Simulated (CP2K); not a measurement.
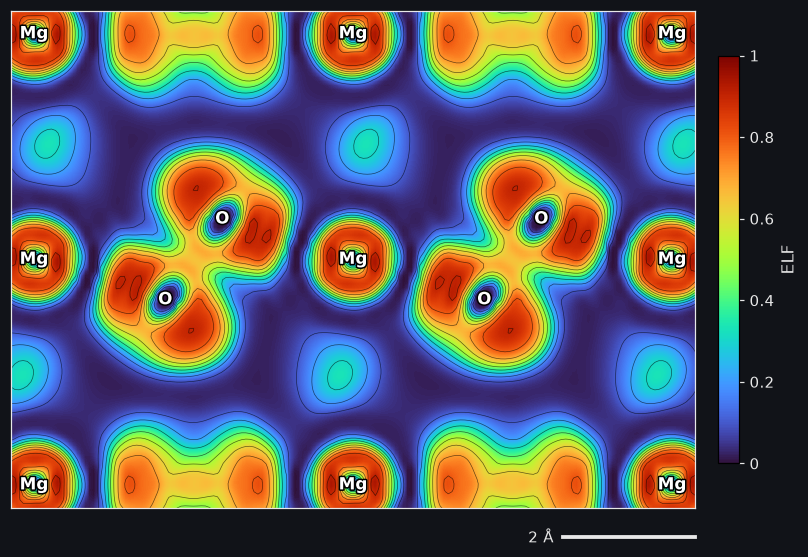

Figure 1: MgO2. ELF on the (110) plane of the conventional cell.

Space group Pa-3; a structure from a database of computed crystals, not necessarily the ambient phase; computed pressure about 9 GPa in this cell.

These are results of Kohn-Sham DFT of a periodic cell, PBE, GTH-PBE with UZH-TZVP basis (CP2K 2026.2), not measurements.

What do the fields say about this system?

Answer.
- The section cuts through Mg and O sites.
- Atoms just off the plane (O, 0.6 Å away) can leave unmarked features too.
- O–O (1.50 Å): the ELF peaks at about 0.70 between the atoms.
- Mg–O (2.07 Å): the ELF is about 0.30 at the midpoint; an ionic contact with no shared pair.

Time and hardware: the PBE single point behind this (12 atoms in its input) took 14 s (wall time) on 8 MPI ranks of Intel Xeon 6975P-C (Granite Rapids). The host was shared, so the time is rough.
